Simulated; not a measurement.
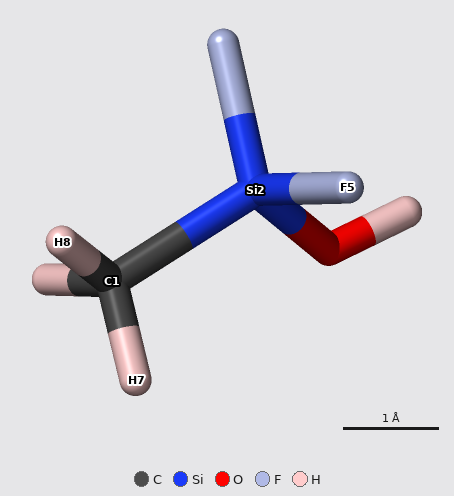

**Figure 1.** The starting structure (stick view, seen at a tilt; atoms are numbered from 1 in the order of the input).

**Molecular dynamics of CH₄F₂OSi (part 1 of 3)**

System: CH₄F₂OSi, SMILES C[Si](O)(F)F.
Method: RKS PBE/def2-SVP.

The geometry comes from this level: PBE0-D4/def2-TZVP. Figures and captions count atoms from 1; the log counts them from 0 in places.

Input file:
```yaml
crystal:
  periodic: [false, false, false]
  atoms:
    - {symbol: C, position_ang: [-1.189366, 0.338851, -0.162218]}
    - {symbol: Si, position_ang: [0.580149, -0.130659, -0.192539]}
    - {symbol: O, position_ang: [1.083436, -0.479889, 1.307965]}
    - {symbol: F, position_ang: [0.827394, -1.374009, -1.151860]}
    - {symbol: F, position_ang: [1.471942, 1.032712, -0.807868]}
    - {symbol: H, position_ang: [-1.795548, -0.480127, 0.229618]}
    - {symbol: H, position_ang: [-1.342063, 1.213251, 0.473252]}
    - {symbol: H, position_ang: [-1.540115, 0.577495, -1.168093]}
    - {symbol: H, position_ang: [1.992671, -0.743924, 1.454744]}
basis:
  gaussian: {orbitals: def2-SVP}
hamiltonian: {xc: {name: PBE}}
md: {timestep: 1 fs, n_steps: 50, ensemble: nvt_nose_hoover, temperature: 300, initial_velocities: maxwell_boltzmann, seed: 284}
```

Run on 4 threads of AMD EPYC, 23 GiB of memory available, shared host.

Run as:
```bash
dft run in.yaml --threads 4 --pin off --events-out ev --progress --plain --max-ram 10444MiB
```

Log:
```
Functional definition: PBE
  name "PBE"
  cite "Perdew, Burke & Ernzerhof, Phys. Rev. Lett. 77, 3865 (1996) doi:10.1103/PhysRevLett.77.3865"
  parent pbe
  parameter kappa = 0.804
  parameter beta = 0.06672455060314922
  exchange = pbe_x(kappa = kappa, mu = beta*pi^2/3)
  correlation = pbe_c(beta = beta)
1025 factors; their error is unknown
mean field evaluation 1: about -16431.2771 eV, gradient 8.1e1 eV
mean field evaluation 2: about -16410.6375 eV, gradient 1.3e2 eV
mean field evaluation 4: about -16443.4951 eV, gradient 6.2e0 eV
mean field evaluation 8: about -16443.4995 eV, gradient 1.4e-1 eV
mean field -16443.49949056 eV, -604.2874604736 hartree, gradient 4.5e-5 eV, S^2 0.000000; 0 other end points of the search recorded, 0 dependent functions left out
the calculation of the forces begins
reference -16443.49952143 eV, -604.2874616083 hartree; 25, 25 occupied and 69, 69 virtual orbitals, 1025 factors
md step     0: t =     0.00 fs  T =   300.0 K  F+E_penalty+E_count = -16443.49949056 eV  E_kin = 0.271446 eV  conserved = -16443.22804456 eV  (25 SCF iters)
these checks for a lower state are left out or cut short: starts, cluster_reference, orbital_swaps, neighbouring_geometries, increment
1025 factors; their error is unknown
mean field evaluation 16: about -16443.5135 eV, gradient 2.0e0 eV
mean field -16443.45953569 eV, -604.2859921594 hartree, gradient 1.4e-5 eV, S^2 0.000000; 0 other end points of the search recorded, 0 dependent functions left out
the calculation of the forces begins
reference -16443.45956649 eV, -604.2859932913 hartree; 25, 25 occupied and 69, 69 virtual orbitals, 1025 factors
md step     1: t =     1.00 fs  T =   260.0 K  F+E_penalty+E_count = -16443.45953569 eV  E_kin = 0.235263 eV  conserved = -16443.22427353 eV  (28 SCF iters)
[... from here on the SCF iterations and repeated set-up lines of each step are left out, up to the last step ...]
md step     2: t =     2.00 fs  T =   224.4 K  F+E_penalty+E_count = -16443.42371269 eV  E_kin = 0.203057 eV  conserved = -16443.22066234 eV  (28 SCF iters)
md step     3: t =     3.00 fs  T =   239.6 K  F+E_penalty+E_count = -16443.44086770 eV  E_kin = 0.216803 eV  conserved = -16443.22408763 eV  (27 SCF iters)
md step     4: t =     4.00 fs  T =   263.0 K  F+E_penalty+E_count = -16443.46552638 eV  E_kin = 0.237958 eV  conserved = -16443.22761761 eV  (28 SCF iters)
md step     5: t =     5.00 fs  T =   241.7 K  F+E_penalty+E_count = -16443.44463163 eV  E_kin = 0.218715 eV  conserved = -16443.22599885 eV  (28 SCF iters)
md step     6: t =     6.00 fs  T =   190.6 K  F+E_penalty+E_count = -16443.39517616 eV  E_kin = 0.172427 eV  conserved = -16443.22286728 eV  (29 SCF iters)
md step     7: t =     7.00 fs  T =   155.9 K  F+E_penalty+E_count = -16443.36208302 eV  E_kin = 0.141098 eV  conserved = -16443.22114302 eV  (29 SCF iters)
md step     8: t =     8.00 fs  T =   167.2 K  F+E_penalty+E_count = -16443.37237290 eV  E_kin = 0.151296 eV  conserved = -16443.22128646 eV  (29 SCF iters)
md step     9: t =     9.00 fs  T =   221.1 K  F+E_penalty+E_count = -16443.42328083 eV  E_kin = 0.200029 eV  conserved = -16443.22353740 eV  (29 SCF iters)
md step    10: t =    10.00 fs  T =   279.2 K  F+E_penalty+E_count = -16443.47940027 eV  E_kin = 0.252646 eV  conserved = -16443.22715133 eV  (28 SCF iters)
md step    11: t =    11.00 fs  T =   289.1 K  F+E_penalty+E_count = -16443.48923241 eV  E_kin = 0.261572 eV  conserved = -16443.22818685 eV  (28 SCF iters)
md step    12: t =    12.00 fs  T =   245.3 K  F+E_penalty+E_count = -16443.44470107 eV  E_kin = 0.221947 eV  conserved = -16443.22340576 eV  (30 SCF iters)
md step    13: t =    13.00 fs  T =   217.8 K  F+E_penalty+E_count = -16443.41640360 eV  E_kin = 0.197100 eV  conserved = -16443.22007133 eV  (29 SCF iters)
md step    14: t =    14.00 fs  T =   248.7 K  F+E_penalty+E_count = -16443.44896500 eV  E_kin = 0.225027 eV  conserved = -16443.22483372 eV  (30 SCF iters)
md step    15: t =    15.00 fs  T =   276.6 K  F+E_penalty+E_count = -16443.47777545 eV  E_kin = 0.250291 eV  conserved = -16443.22853230 eV  (30 SCF iters)
md step    16: t =    16.00 fs  T =   243.2 K  F+E_penalty+E_count = -16443.44522844 eV  E_kin = 0.220097 eV  conserved = -16443.22633426 eV  (29 SCF iters)
md step    17: t =    17.00 fs  T =   172.8 K  F+E_penalty+E_count = -16443.37730176 eV  E_kin = 0.156322 eV  conserved = -16443.22231446 eV  (28 SCF iters)
md step    18: t =    18.00 fs  T =   125.7 K  F+E_penalty+E_count = -16443.33263362 eV  E_kin = 0.113741 eV  conserved = -16443.22033388 eV  (30 SCF iters)
md step    19: t =    19.00 fs  T =   134.9 K  F+E_penalty+E_count = -16443.34189689 eV  E_kin = 0.122052 eV  conserved = -16443.22139169 eV  (30 SCF iters)
md step    20: t =    20.00 fs  T =   184.1 K  F+E_penalty+E_count = -16443.38933967 eV  E_kin = 0.166622 eV  conserved = -16443.22441048 eV  (30 SCF iters)
md step    21: t =    21.00 fs  T =   224.8 K  F+E_penalty+E_count = -16443.42895123 eV  E_kin = 0.203403 eV  conserved = -16443.22744304 eV  (28 SCF iters)
md step    22: t =    22.00 fs  T =   214.6 K  F+E_penalty+E_count = -16443.41898499 eV  E_kin = 0.194215 eV  conserved = -16443.22689325 eV  (29 SCF iters)
md step    23: t =    23.00 fs  T =   172.4 K  F+E_penalty+E_count = -16443.37518617 eV  E_kin = 0.156019 eV  conserved = -16443.22150154 eV  (29 SCF iters)
md step    24: t =    24.00 fs  T =   173.0 K  F+E_penalty+E_count = -16443.37445021 eV  E_kin = 0.156520 eV  conserved = -16443.22046673 eV  (29 SCF iters)
md step    25: t =    25.00 fs  T =   227.6 K  F+E_penalty+E_count = -16443.42954722 eV  E_kin = 0.205932 eV  conserved = -16443.22640126 eV  (30 SCF iters)
md step    26: t =    26.00 fs  T =   257.9 K  F+E_penalty+E_count = -16443.45871681 eV  E_kin = 0.233352 eV  conserved = -16443.22846455 eV  (27 SCF iters)
md step    27: t =    27.00 fs  T =   224.2 K  F+E_penalty+E_count = -16443.42504453 eV  E_kin = 0.202889 eV  conserved = -16443.22557492 eV  (29 SCF iters)
md step    28: t =    28.00 fs  T =   161.9 K  F+E_penalty+E_count = -16443.36528460 eV  E_kin = 0.146525 eV  conserved = -16443.22244469 eV  (29 SCF iters)
md step    29: t =    29.00 fs  T =   121.5 K  F+E_penalty+E_count = -16443.32693228 eV  E_kin = 0.109980 eV  conserved = -16443.22084451 eV  (30 SCF iters)
md step    30: t =    30.00 fs  T =   130.5 K  F+E_penalty+E_count = -16443.33527980 eV  E_kin = 0.118065 eV  conserved = -16443.22130564 eV  (30 SCF iters)
md step    31: t =    31.00 fs  T =   179.7 K  F+E_penalty+E_count = -16443.38244382 eV  E_kin = 0.162624 eV  conserved = -16443.22417130 eV  (28 SCF iters)
md step    32: t =    32.00 fs  T =   222.8 K  F+E_penalty+E_count = -16443.42472778 eV  E_kin = 0.201630 eV  conserved = -16443.22780219 eV  (28 SCF iters)
md step    33: t =    33.00 fs  T =   210.8 K  F+E_penalty+E_count = -16443.41286444 eV  E_kin = 0.190725 eV  conserved = -16443.22723708 eV  (29 SCF iters)
md step    34: t =    34.00 fs  T =   163.8 K  F+E_penalty+E_count = -16443.36368001 eV  E_kin = 0.148192 eV  conserved = -16443.22093580 eV  (28 SCF iters)
md step    35: t =    35.00 fs  T =   169.1 K  F+E_penalty+E_count = -16443.36696125 eV  E_kin = 0.153012 eV  conserved = -16443.21972268 eV  (30 SCF iters)
md step    36: t =    36.00 fs  T =   241.3 K  F+E_penalty+E_count = -16443.43858893 eV  E_kin = 0.218374 eV  conserved = -16443.22640802 eV  (30 SCF iters)
md step    37: t =    37.00 fs  T =   290.2 K  F+E_penalty+E_count = -16443.48515675 eV  E_kin = 0.262621 eV  conserved = -16443.22928177 eV  (27 SCF iters)
md step    38: t =    38.00 fs  T =   263.4 K  F+E_penalty+E_count = -16443.45725965 eV  E_kin = 0.238352 eV  conserved = -16443.22623629 eV  (28 SCF iters)
md step    39: t =    39.00 fs  T =   198.0 K  F+E_penalty+E_count = -16443.39358705 eV  E_kin = 0.179131 eV  conserved = -16443.22227680 eV  (29 SCF iters)
md step    40: t =    40.00 fs  T =   155.7 K  F+E_penalty+E_count = -16443.35324607 eV  E_kin = 0.140883 eV  conserved = -16443.22057233 eV  (29 SCF iters)
md step    41: t =    41.00 fs  T =   165.8 K  F+E_penalty+E_count = -16443.36316232 eV  E_kin = 0.150030 eV  conserved = -16443.22171064 eV  (27 SCF iters)
md step    42: t =    42.00 fs  T =   210.1 K  F+E_penalty+E_count = -16443.40593654 eV  E_kin = 0.190146 eV  conserved = -16443.22481718 eV  (28 SCF iters)
md step    43: t =    43.00 fs  T =   239.2 K  F+E_penalty+E_count = -16443.43462943 eV  E_kin = 0.216441 eV  conserved = -16443.22776501 eV  (27 SCF iters)
md step    44: t =    44.00 fs  T =   214.0 K  F+E_penalty+E_count = -16443.41002155 eV  E_kin = 0.193612 eV  conserved = -16443.22655162 eV  (27 SCF iters)
md step    45: t =    45.00 fs  T =   164.1 K  F+E_penalty+E_count = -16443.35838647 eV  E_kin = 0.148463 eV  conserved = -16443.22054922 eV  (28 SCF iters)
md step    46: t =    46.00 fs  T =   171.9 K  F+E_penalty+E_count = -16443.36464732 eV  E_kin = 0.155512 eV  conserved = -16443.22020684 eV  (29 SCF iters)
md step    47: t =    47.00 fs  T =   241.3 K  F+E_penalty+E_count = -16443.43309687 eV  E_kin = 0.218300 eV  conserved = -16443.22643329 eV  (28 SCF iters)
md step    48: t =    48.00 fs  T =   287.7 K  F+E_penalty+E_count = -16443.47630840 eV  E_kin = 0.260335 eV  conserved = -16443.22834623 eV  (28 SCF iters)
md step    49: t =    49.00 fs  T =   270.6 K  F+E_penalty+E_count = -16443.45748699 eV  E_kin = 0.244847 eV  conserved = -16443.22579700 eV  (29 SCF iters)
these checks for a lower state are left out or cut short: starts, cluster_reference, orbital_swaps, neighbouring_geometries, increment
1025 factors; their error is unknown
mean field -16443.40852934 eV, -604.2841177105 hartree, gradient 1.5e-5 eV, S^2 0.000000; 0 other end points of the search recorded, 0 dependent functions left out
the calculation of the forces begins
reference -16443.40855978 eV, -604.2841188291 hartree; 25, 25 occupied and 69, 69 virtual orbitals, 1025 factors
1025 factors; their error is unknown
mean field evaluation 416: about -16443.4085 eV, gradient 6.7e-4 eV
mean field -16443.40852934 eV, -604.2841177105 hartree, gradient 1.4e-5 eV, S^2 0.000000; 1 other end points of the search recorded, 0 dependent functions left out
the calculation of the forces begins
reference -16443.40855978 eV, -604.2841188291 hartree; 25, 25 occupied and 69, 69 virtual orbitals, 1025 factors
md step    50: t =    50.00 fs  T =   220.5 K  F+E_penalty+E_count = -16443.40852934 eV  E_kin = 0.199530 eV  conserved = -16443.22285438 eV  (26 SCF iters)
```

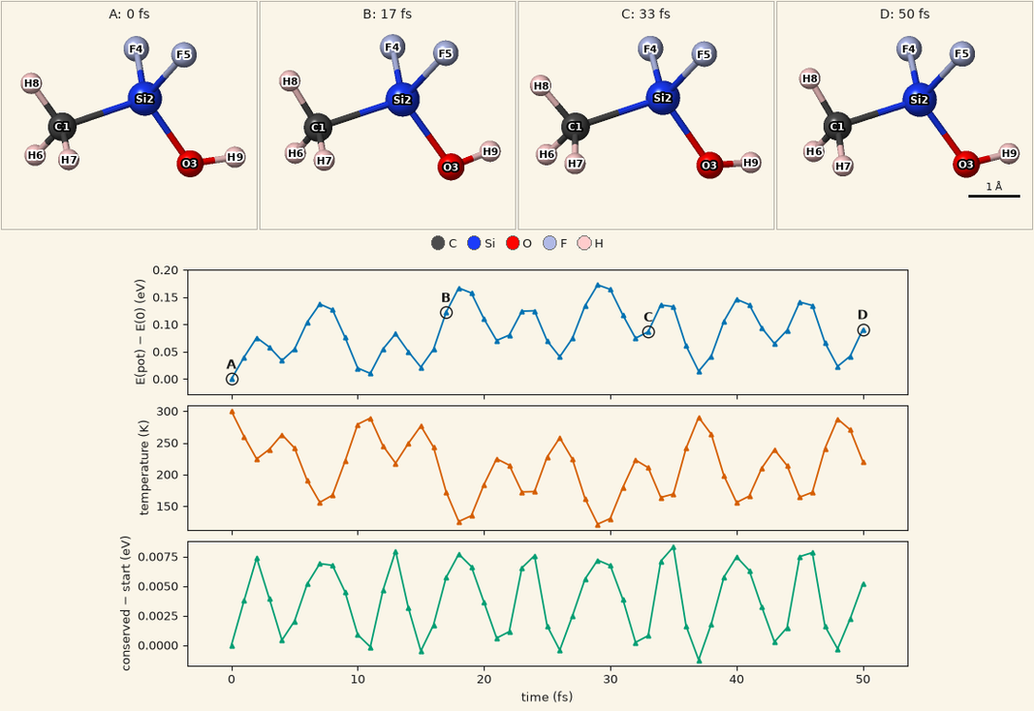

**Figure 2.** Frames of the molecular dynamics (ball-and-stick, seen at a tilt) above the curves, on which the letters mark them. The trajectory kept here has 51 frames over 50 fs. The temperature starts at 300 K, ranges from 122 to 300 K and averages 208 K over the second half. The potential energy ends 0.091 eV above its first value. The conserved quantity stays within 0.0096 eV. After an unweighted best fit of the last frame on the first, the root-mean-square displacement is 0.09 Å.

```
Total energy: -16443.40855978 eV, -604.2841188291 hartree
Atom 0 at    -1.184135     0.280054    -0.176705 Å, force    -1.022111     1.362640     1.089758 eV/Å
Atom 1 at     0.560704    -0.110167    -0.177754 Å, force     1.202683    -0.016860    -0.798401 eV/Å
Atom 2 at     1.092704    -0.458222     1.321009 Å, force     0.379702    -0.334056     0.862939 eV/Å
Atom 3 at     0.782496    -1.386153    -1.169362 Å, force     0.136080    -0.140235    -0.095306 eV/Å
Atom 4 at     1.527369     1.053875    -0.809180 Å, force    -0.213031    -0.058789    -0.003209 eV/Å
Atom 5 at    -1.698533    -0.641658     0.175621 Å, force    -0.165511     0.235908    -0.108966 eV/Å
Atom 6 at    -1.398997     1.154979     0.584255 Å, force     0.085651    -1.310760    -1.499626 eV/Å
Atom 7 at    -1.448032     0.492143    -1.241419 Å, force    -0.344819     0.200587     0.482544 eV/Å
Atom 8 at     1.994376    -0.822979     1.379314 Å, force    -0.058644     0.061564     0.070266 eV/Å
Dipole moment:    -0.135154    -0.039234     0.212125 e Å
```

Trajectory as extended XYZ (Å, eV, eV/Å), 51 frames, from step=0 to step=50:
```
9
Properties=species:S:1:pos:R:3:forces:R:3 step=0 time_fs=0.0 energy=-16443.49949 temperature=300.0
C    -1.1894    0.3389   -0.1622    0.2092  -0.0586   0.0179
Si    0.5801   -0.1307   -0.1925   -1.0584   0.2183   0.4556
O     1.0834   -0.4799    1.3080   -0.3230  -0.0608   1.0290
F     0.8274   -1.3740   -1.1519    0.2341  -1.2716  -0.9814
F     1.4719    1.0327   -0.8079    0.8957   1.1991  -0.6282
H    -1.7955   -0.4801    0.2296   -0.3259  -0.3985   0.1958
H    -1.3421    1.2133    0.4733   -0.1015   0.4393   0.3163
H    -1.5401    0.5775   -1.1681   -0.1858   0.1215  -0.4992
H     1.9927   -0.7439    1.4547    0.6555  -0.1888   0.0942
9
Properties=species:S:1:pos:R:3:forces:R:3 step=1 time_fs=1.0 energy=-16443.45954 temperature=260.0
C    -1.1845    0.3387   -0.1623    0.1273  -1.2226  -0.6202
Si    0.5785   -0.1306   -0.1885   -0.8979   0.2576   0.0063
O     1.0819   -0.4769    1.3067   -0.1148  -0.1451   1.2165
F     0.8257   -1.3761   -1.1543    0.2078  -1.0988  -0.8406
F     1.4759    1.0355   -0.8086    0.7420   0.9975  -0.5228
H    -1.8078   -0.4701    0.2285   -0.2004  -0.4823   0.1622
H    -1.3546    1.1702    0.4650   -0.2586   1.6495   1.0764
H    -1.5465    0.5605   -1.1650   -0.1654   0.2136  -0.5935
H     1.9933   -0.7533    1.4301    0.5600  -0.1694   0.1158
9
Properties=species:S:1:pos:R:3:forces:R:3 step=2 time_fs=2.0 energy=-16443.42371 temperature=224.4
C    -1.1794    0.3376   -0.1629   -0.1912  -1.8754  -1.0141
Si    0.5765   -0.1305   -0.1845   -0.6861   0.2884  -0.4407
O     1.0803   -0.4740    1.3062    0.3888  -0.3259   1.4194
F     0.8241   -1.3788   -1.1572    0.1772  -0.9065  -0.6841
F     1.4802    1.0387   -0.8096    0.5747   0.7807  -0.4100
H    -1.8220   -0.4647    0.2290    0.0078  -0.4413   0.0742
H    -1.3696    1.1429    0.4670   -0.3459   2.2674   1.4372
H    -1.5544    0.5455   -1.1675   -0.0804   0.2607  -0.4812
H     1.9994   -0.7643    1.4066    0.1552  -0.0481   0.0993
9
Properties=species:S:1:pos:R:3:forces:R:3 step=3 time_fs=3.0 energy=-16443.44087 temperature=239.6
C    -1.1746    0.3350   -0.1642   -0.8224  -1.5725  -0.7837
Si    0.5743   -0.1302   -0.1806   -0.4274   0.3095  -0.8586
O     1.0790   -0.4713    1.3066    0.9367  -0.5290   1.5714
F     0.8226   -1.3819   -1.1605    0.1453  -0.7042  -0.5180
F     1.4848    1.0424   -0.8108    0.4007   0.5575  -0.2936
H    -1.8362   -0.4636    0.2301    0.2461  -0.3239  -0.0319
H    -1.3880    1.1373    0.4828   -0.2168   1.8825   1.0467
H    -1.5632    0.5330   -1.1747    0.0494   0.2757  -0.2253
H     2.0069   -0.7758    1.3840   -0.3115   0.1044   0.0930
9
Properties=species:S:1:pos:R:3:forces:R:3 step=4 time_fs=4.0 energy=-16443.46553 temperature=263.0
C    -1.1704    0.3311   -0.1663   -1.6246  -0.6549  -0.1248
Si    0.5720   -0.1299   -0.1771   -0.1405   0.3224  -1.2226
O     1.0782   -0.4689    1.3079    1.2979  -0.6745   1.6320
F     0.8211   -1.3854   -1.1640    0.1135  -0.5001  -0.3475
F     1.4896    1.0463   -0.8122    0.2266   0.3358  -0.1769
H    -1.8480   -0.4655    0.2310    0.4577  -0.1869  -0.1221
H    -1.4084    1.1497    0.5086    0.0912   0.8736   0.1695
H    -1.5714    0.5231   -1.1840    0.1886   0.2737   0.0721
H     2.0114   -0.7862    1.3624   -0.6105   0.2108   0.1204
```

Run time: the run behind this (9 atoms in its input) needed 30 s of wall time on 4 threads of AMD EPYC 7B13. The machine was shared, so the time is rough. The program was a development build.
